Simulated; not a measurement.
# Zone-centre vibrations of GaN

GaN, hexagonal, space group P6₃mc (No. 186); a = 3.218 Å and c = 5.243 Å. The modes were computed with PBE by linear response (a plane-wave cutoff of 420 eV and 9 × 9 × 6 k-points), at the computed lattice constants. Each line is drawn with a width of 8 cm⁻¹, chosen for the plot; the lines are those of transverse modes, and the longitudinal ones of polar modes lie higher.

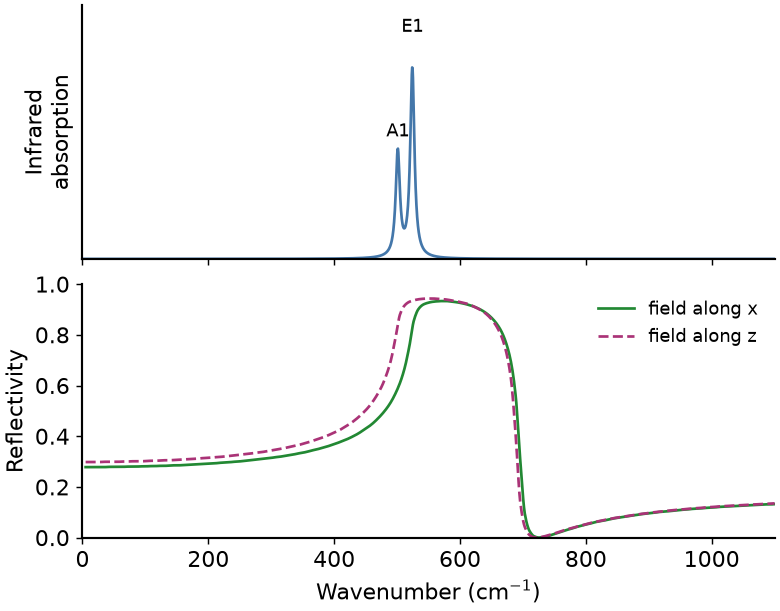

Of the 12 modes at the zone centre three are acoustic. The other 9 lie at six frequencies. In the infrared spectrum the E1 mode at 524.2 cm⁻¹ is the strongest. With the field along x more than 80 % of the light is reflected from about 525 to 670 cm⁻¹: the reststrahlen band. The reflectivity treats each mode as an oscillator whose damping is assumed to be 2 % of its frequency.

| frequency (cm⁻¹) | modes | infrared (strongest = 100) |
| --- | --- | --- |
| 136.2 | 2 | 0 |
| 319.1 | 1 | 0 |
| 501.1 | 1 | 56 |
| 524.2 | 2 | 100 |
| 531.7 | 2 | 0 |
| 656.2 | 1 | 0 |

Measured cost: 38 s on 4 threads of Intel Xeon Platinum 8488C (Sapphire Rapids), shared host (DFPT phonons, PBE, GaN, 4 atoms, k-mesh 9×9×6, cutoff 420 eV).
